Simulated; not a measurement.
# Relaxation around an H vacancy in BeH₂

An H vacancy in BeH₂, a crystal with space group Ibam: neutral, in a supercell of 107 atoms whose total spin moment was set to 1 μB. The atoms were relaxed with PBEsol.

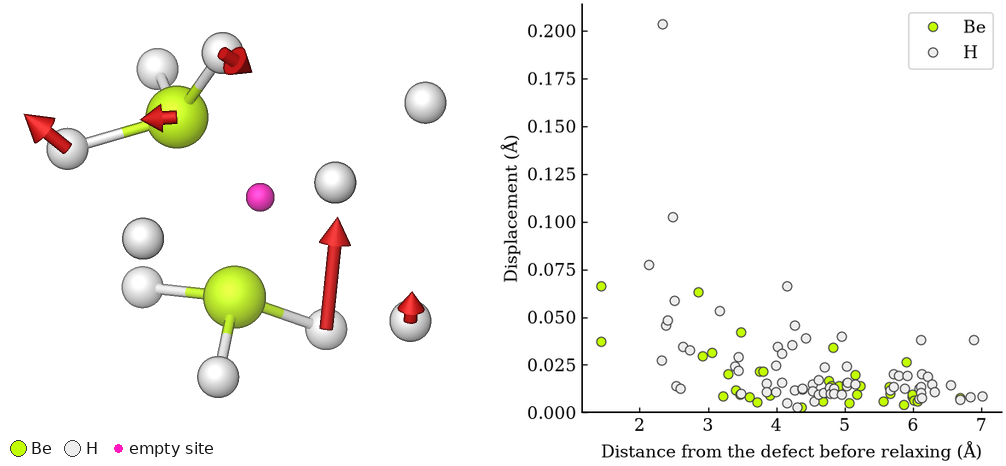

Left: the surroundings of the defect before relaxing, with arrows 7 times as long as the displacements. Right: how far each atom moves.

The nearest neighbours of the empty site are two Be. Their distance from it grows from 1.44 to 1.46 Å on average. Most of their motion is sideways. The largest displacement is 0.20 Å; beyond 3.8 Å, half the shortest distance between a defect and its periodic image, no atom moves by more than 0.07 Å.

Cost of the run (relaxation of atoms, PBEsol, spin-polarised, Be36H71, 107 atoms, k-mesh 1×1×1, cutoff 420 eV): 12 s of wall time on 4 threads of AMD EPYC 9R45 (Zen 5), shared host.
